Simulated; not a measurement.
# Thermal expansion of KF

Carobbiite (KF, space group Fm3̄m, No. 225), with a = 5.318 Å. Computed with r²SCAN phonons in the quasi-harmonic approximation.

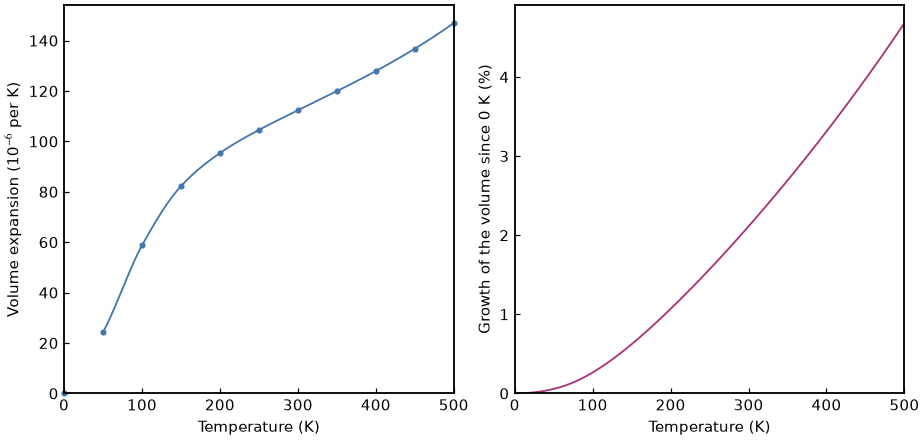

At 300 K the volume grows by 112.3 × 10⁻⁶ per kelvin, which is 37.4 × 10⁻⁶ for a length. From 0 to 500 K the volume grows by 4.68 % in all. The quasi-harmonic approximation behind this lets the phonons depend on the volume and on nothing else, which fails near melting.

Measured cost of this study's runs, whether or not they are used above (unnamed code, r2SCAN, KF, 2 atoms), all on 4 threads of Arm Neoverse V1, shared host:

| run | k-mesh | cutoff | q-mesh | runs | wall time |
| --- | --- | --- | --- | --- | --- |
| SCF | 6×6×6 | 500 eV | – | 1 | 1.2 s |
| cell relaxation | 8×8×8 | 500 eV | – | 2 | 2.3 to 2.4 s each |
| DFPT phonons and thermal expansion | 8×8×8 | 580 eV | 4×4×4 | 1 | 65 min |
